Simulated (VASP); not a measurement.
# Which axis? Three views of YNi₅

YNi₅ in the hexagonal space group P6/mmm; a = 4.818 Å and c = 3.883 Å. Cell and atoms were relaxed with PBEsol in VASP.

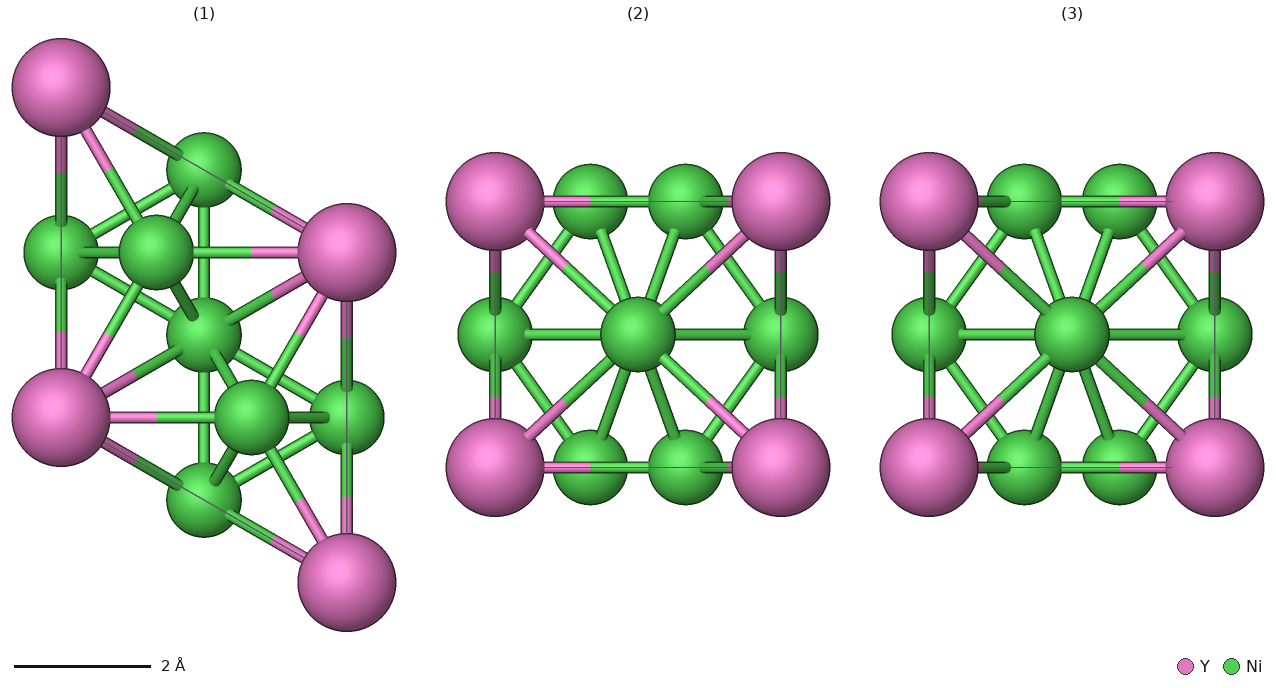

## Exercises

1. Which panel looks down c?

## Answers

1. Panel (1). Down c the outline of a hexagonal cell is a rhombus with angles of 60° and 120°, 4.82 Å on a side. The other two show rectangles of 4.17 by 3.88 Å, since a and b make an angle of 120° and so one of them is seen foreshortened.

Atoms that lie behind one another merge in such a view: the 17 balls drawn show at 11 places down a, 11 places down b and 11 places down c.

The relaxed cell's volume is 4.2 % smaller than the measured one.

Run time: 7.3 min on 2 MPI ranks of AMD EPYC 9R45 (Zen 5), shared host (VASP, cell relaxation, PBEsol, spin-polarised, YNi5, 6 atoms, k-mesh 5×5×6, cutoff 520 eV).
